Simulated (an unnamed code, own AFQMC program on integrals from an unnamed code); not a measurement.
# C4H8O2 (singlet): quantum Monte Carlo beside coupled cluster, def2-SVP

Aim: compute C4H8O2 (singlet) with auxiliary-field quantum Monte Carlo on the same integrals as coupled cluster, and set the energies side by side.

Program: unnamed code, Gaussian basis, and an in-house AFQMC program on its integrals; all values are calculated. Level of theory: def2-SVP, frozen cores. These are calculated values, not measurements.

The runs, in order: PBE (unrestricted); CCSD(T) on RHF; r2SCAN (unrestricted); CCSD(T) on RHF; PBE0 (unrestricted); B3LYP (unrestricted); MP2 on RHF; wB97M-V (unrestricted); B2PLYP (unrestricted); Phaseless AFQMC, CISD trial on RHF; UHF.

11 further runs of the same task are left out: 2 that didn't finish, 9 set aside as unsound or not needed.

**1. The system**

The geometry is a PBE0/def2-SVP stationary point (not a proven minimum).

14 atoms, charge 0, spin multiplicity 1.

Atoms are counted from 1 here; the program's logs count them from 0.

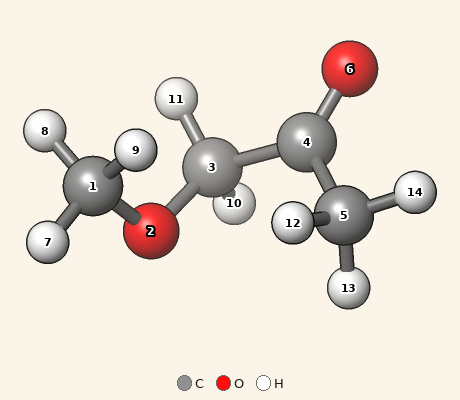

The geometry (carbon grey, oxygen red, hydrogen white); atoms are numbered from 1 in the order of the file.

**2. PBE (unrestricted)**

File in.yaml:

```yaml
crystal:
  periodic: [false, false, false]
  atoms:
    - {symbol: C, position_ang: [-1.680622, -0.856010, -0.218299]}
    - {symbol: O, position_ang: [-1.146444, 0.136145, 0.608758]}
    - {symbol: C, position_ang: [0.106794, -0.179231, 1.130027]}
    - {symbol: C, position_ang: [1.285917, 0.092857, 0.198130]}
    - {symbol: C, position_ang: [1.090935, 1.152572, -0.852843]}
    - {symbol: O, position_ang: [2.330397, -0.488730, 0.362931]}
    - {symbol: H, position_ang: [-2.663118, -0.508356, -0.566469]}
    - {symbol: H, position_ang: [-1.816162, -1.811309, 0.324389]}
    - {symbol: H, position_ang: [-1.049256, -1.058997, -1.105907]}
    - {symbol: H, position_ang: [0.264849, 0.462396, 2.015636]}
    - {symbol: H, position_ang: [0.179152, -1.228478, 1.474628]}
    - {symbol: H, position_ang: [0.312278, 0.849157, -1.569707]}
    - {symbol: H, position_ang: [0.734616, 2.087139, -0.391791]}
    - {symbol: H, position_ang: [2.037664, 1.321945, -1.380681]}
basis:
  gaussian: {orbitals: def2-SVP}
magnetization: {spin_polarized: true, initial_magnetization: 0}
hamiltonian: {xc: {name: PBE}}
output: {orbitals: {seedname: orbitals}}
```

The run is started by

```
$ dft run in.yaml --threads 1 --pin off --events-out ev --progress --plain --max-ram 5632MiB --backend cpu
```

The log of the run:

```text
Functional definition: PBE
  name "PBE"
  cite "Perdew, Burke & Ernzerhof, Phys. Rev. Lett. 77, 3865 (1996) doi:10.1103/PhysRevLett.77.3865"
  parent pbe
  parameter kappa = 0.804
  parameter beta = 0.06672455060314922
  exchange = pbe_x(kappa = kappa, mu = beta*pi^2/3)
  correlation = pbe_c(beta = beta)
1382 factors; their error is unknown
mean field evaluation 1: about -8344.8140 eV, gradient 4.9e1 eV
mean field evaluation 2: about -8331.8681 eV, gradient 7.2e1 eV
mean field evaluation 4: about -8355.5759 eV, gradient 5.0e0 eV
mean field evaluation 8: about -8355.6151 eV, gradient 2.3e-1 eV
mean field evaluation 16: about -8355.6153 eV, gradient 2.8e-5 eV
mean field -8355.61531589 eV, -307.0631992194 hartree, gradient 2.8e-5 eV, S^2 0.000000; 0 other end points of the search recorded, 0 dependent functions left out
reference -8355.61534837 eV, -307.0632004133 hartree; 24, 24 occupied and 100, 100 virtual orbitals, 1382 factors
Total energy: -8355.61534837 eV, -307.0632004133 hartree
```

It took 4 s on 1 thread of AMD EPYC 7R13 (Zen 3), shared host; peak memory 0.73 GiB.

From the report: ⟨S²⟩ of the determinant 0.000 (pure singlet: 0.00).

**3. CCSD(T) on RHF**

in.yaml: that of step 2 with these lines changed.

```diff
@@ -19,4 +19,3 @@
   gaussian: {orbitals: def2-SVP}
-magnetization: {spin_polarized: true, initial_magnetization: 0}
-hamiltonian: {xc: {name: PBE}}
-output: {orbitals: {seedname: orbitals}}
+magnetization: {spin_polarized: false}
+correlation: {method: ccsd_t, electrons: outside_noble_gas, hamiltonian_folder: ham}
```

The run is started by

```
$ dft run in.yaml --threads 1 --pin off --events-out ev --progress --plain --max-ram 16896MiB --backend cuda --devices 0, --max-vram 18GiB
```

The log of the run (excerpt; [...] marks lines left out):

```text
Functional definition: HF
  name "HF"
  cite "Fock, Z. Phys. 61, 126 (1930) doi:10.1007/BF01340294"
  parent pbe
[...]
1259 factors; integrals over basis functions are off by at most 1.4e-3 eV
[...]
mean field -8315.87971973 eV, -305.6029429942 hartree, gradient 1.9e-6 eV, S^2 0.000000; 0 other end points of the search recorded, 0 dependent functions left out
6 core orbitals not correlated: weight in the atoms' cores, before any rotation towards them, 1.000 or more for the frozen orbitals, at most 0.000 for the correlated occupied ones
reference -8315.87971973 eV, -305.6029429942 hartree; 18, 18 occupied and 100, 100 virtual orbitals, 1259 factors
second order -24.93919948 eV of doubles, -0.00000000 eV of singles
cycle   1  -25.60552697 eV  change   -6.7e-1 eV  update   1.2e-1
[...]
cycle   9  -26.44914906 eV  change   -3.0e-5 eV  update   2.4e-5
perturbative correction -0.79002854 eV, -0.0290330135 hartree
Total energy: -8343.11889733 eV, -306.6039643079 hartree
```

Run time: 7.5 s. Hardware: 1 × NVIDIA H100 80GB HBM3 with 1 thread of AMD EPYC 7R13 (Zen 3), shared host; peak host memory 0.81 GiB.

From the report: correlation -27.2392 eV; T1 0.013; largest double amplitude 0.05.

This run also writes the integrals to the folder ham.

**4. r2SCAN (unrestricted)**

in.yaml: that of step 3 with these lines changed.

```diff
@@ -19,3 +19,3 @@
   gaussian: {orbitals: def2-SVP}
-magnetization: {spin_polarized: false}
-correlation: {method: ccsd_t, electrons: outside_noble_gas, hamiltonian_folder: ham}
+magnetization: {spin_polarized: true, initial_magnetization: 0}
+hamiltonian: {xc: {name: r2SCAN}}
```

The run is started by

```
$ dft run in.yaml --threads 1 --pin off --events-out ev --progress --plain --max-ram 5632MiB --backend cpu
```

The log of the run:

```text
Functional definition: r2SCAN
  name "r2SCAN"
  cite "Furness, Kaplan, Ning, Perdew & Sun, J. Phys. Chem. Lett. 11, 8208 (2020) doi:10.1021/acs.jpclett.0c02405"
  cite "Furness, Kaplan, Ning, Perdew & Sun, J. Phys. Chem. Lett. 11, 9248 (2020) doi:10.1021/acs.jpclett.0c03077"
  parent r2scan
  parameter k0 = 0.174
  parameter k1 = 0.065
  parameter a1 = 4.9479
  exchange = r2scan_x(k0 = k0, k1 = k1, a1 = a1)
  correlation = r2scan_c
1382 factors; their error is unknown
mean field evaluation 1: about -8352.3429 eV, gradient 4.4e1 eV
mean field evaluation 2: about -8345.8518 eV, gradient 5.9e1 eV
mean field evaluation 4: about -8360.9679 eV, gradient 3.0e0 eV
mean field evaluation 8: about -8360.9430 eV, gradient 2.3e-1 eV
mean field evaluation 16: about -8360.9432 eV, gradient 2.9e-5 eV
mean field -8360.94320605 eV, -307.2589955716 hartree, gradient 2.9e-5 eV, S^2 0.000000; 0 other end points of the search recorded, 0 dependent functions left out
reference -8360.94321665 eV, -307.2589959610 hartree; 24, 24 occupied and 100, 100 virtual orbitals, 1382 factors
Total energy: -8360.94321665 eV, -307.2589959610 hartree
```

Run time: 7.5 s. Hardware: 1 thread of AMD EPYC 7R13 (Zen 3), shared host; peak memory 0.73 GiB.

From the report: ⟨S²⟩ of the determinant 0.000 (pure singlet: 0.00).

**5. CCSD(T) on RHF**

in.yaml: that of step 4 with these lines changed.

```diff
@@ -18,4 +18,4 @@
 basis:
-  gaussian: {orbitals: def2-SVP}
-magnetization: {spin_polarized: true, initial_magnetization: 0}
-hamiltonian: {xc: {name: r2SCAN}}
+  gaussian: {orbitals: def2-TZVPP}
+magnetization: {spin_polarized: false}
+correlation: {method: ccsd_t, electrons: outside_noble_gas}
```

The run is started by

```
$ dft run in.yaml --threads 1 --pin off --events-out ev --progress --plain --max-ram 16896MiB --backend cuda --devices 0, --max-vram 18GiB
```

The log of the run (excerpt; [...] marks lines left out):

```text
Functional definition: HF
  name "HF"
  cite "Fock, Z. Phys. 61, 126 (1930) doi:10.1007/BF01340294"
  parent pbe
[...]
1794 factors; integrals over basis functions are off by at most 9.7e-4 eV
[...]
mean field -8325.55570044 eV, -305.9585287269 hartree, gradient 2.5e-6 eV, S^2 0.000000; 0 other end points of the search recorded, 0 dependent functions left out
6 core orbitals not correlated: weight in the atoms' cores, before any rotation towards them, 1.000 or more for the frozen orbitals, at most 0.000 for the correlated occupied ones
reference -8325.55570044 eV, -305.9585287269 hartree; 18, 18 occupied and 274, 274 virtual orbitals, 1794 factors
second order -31.02645919 eV of doubles, -0.00000000 eV of singles
cycle   1  -31.18187724 eV  change   -1.6e-1 eV  update   1.2e-1
[...]
cycle  10  -32.12295156 eV  change   -3.5e-6 eV  update   1.2e-5
perturbative correction -1.30592959 eV, -0.0479920272 hartree
Total energy: -8358.98458159 eV, -307.1870174501 hartree
```

Run time: 10 s. Hardware: 1 × NVIDIA H100 80GB HBM3 with 1 thread of AMD EPYC 7R13 (Zen 3), shared host; peak host memory 0.89 GiB.

From the report: correlation -33.4289 eV; T1 0.013; largest double amplitude 0.04.

**6. PBE0 (unrestricted)**

in.yaml: that of step 5 with these lines changed.

```diff
@@ -18,4 +18,5 @@
 basis:
-  gaussian: {orbitals: def2-TZVPP}
-magnetization: {spin_polarized: false}
-correlation: {method: ccsd_t, electrons: outside_noble_gas}
+  gaussian: {orbitals: def2-SVP}
+magnetization: {spin_polarized: true, initial_magnetization: 0}
+hamiltonian: {xc: {name: PBE0}}
+output: {orbitals: {seedname: orbitals}}
```

The run is started by

```
$ dft run in.yaml --threads 1 --pin off --events-out ev --progress --plain --max-ram 5632MiB --backend cpu
```

The log of the run:

```text
Functional definition: PBE0
  name "PBE0"
  cite "Adamo & Barone, J. Chem. Phys. 110, 6158 (1999) doi:10.1063/1.478522"
  cite "Perdew, Burke & Ernzerhof, Phys. Rev. Lett. 77, 3865 (1996) doi:10.1103/PhysRevLett.77.3865"
  parent pbe
  parameter a = 0.25
  parameter kappa = 0.804
  parameter beta = 0.06672455060314922
  exchange = (1 - a)*pbe_x(kappa = kappa, mu = beta*pi^2/3) + a*exact_x
  correlation = pbe_c(beta = beta)
1382 factors; their error is unknown
mean field evaluation 1: about -8349.7475 eV, gradient 3.9e1 eV
mean field evaluation 2: about -8347.1222 eV, gradient 4.8e1 eV
mean field evaluation 4: about -8356.2541 eV, gradient 2.0e0 eV
mean field evaluation 8: about -8356.2675 eV, gradient 4.2e-2 eV
mean field evaluation 16: about -8356.2579 eV, gradient 2.1e-5 eV
mean field -8356.25787235 eV, -307.0868127340 hartree, gradient 2.1e-5 eV, S^2 0.000000; 0 other end points of the search recorded, 0 dependent functions left out
reference -8356.25789805 eV, -307.0868136785 hartree; 24, 24 occupied and 100, 100 virtual orbitals, 1382 factors
Total energy: -8356.25789805 eV, -307.0868136785 hartree
```

It took 7 s on 1 thread of AMD EPYC 7R13 (Zen 3), shared host; peak memory 0.73 GiB.

From the report: ⟨S²⟩ of the determinant 0.000 (pure singlet: 0.00).

**7. B3LYP (unrestricted)**

in.yaml: that of step 6 with these lines changed.

```diff
@@ -20,3 +20,2 @@
 magnetization: {spin_polarized: true, initial_magnetization: 0}
-hamiltonian: {xc: {name: PBE0}}
-output: {orbitals: {seedname: orbitals}}
+hamiltonian: {xc: {name: B3LYP}}
```

Launched as before.

The log of the run (excerpt; [...] marks lines left out):

```text
Functional definition: B3LYP
  name "B3LYP"
  cite "Stephens, Devlin, Chabalowski & Frisch, J. Phys. Chem. 98, 11623 (1994) doi:10.1021/j100096a001"
  cite "Becke, Phys. Rev. A 38, 3098 (1988) doi:10.1103/PhysRevA.38.3098"
  cite "Lee, Yang & Parr, Phys. Rev. B 37, 785 (1988) doi:10.1103/PhysRevB.37.785"
  cite "Vosko, Wilk & Nusair, Can. J. Phys. 58, 1200 (1980) doi:10.1139/p80-159"
[...]
1382 factors; their error is unknown
[...]
mean field -8365.81281997 eV, -307.4379505823 hartree, gradient 2.2e-5 eV, S^2 0.000000; 0 other end points of the search recorded, 0 dependent functions left out
reference -8365.81305225 eV, -307.4379591184 hartree; 24, 24 occupied and 100, 100 virtual orbitals, 1382 factors
Total energy: -8365.81305225 eV, -307.4379591184 hartree
```

Wall time 6 s (1 thread of AMD EPYC 7R13 (Zen 3), shared host); peak memory 0.73 GiB.

From the report: ⟨S²⟩ of the determinant 0.000 (pure singlet: 0.00).

(Continued in part 2 of 2.)
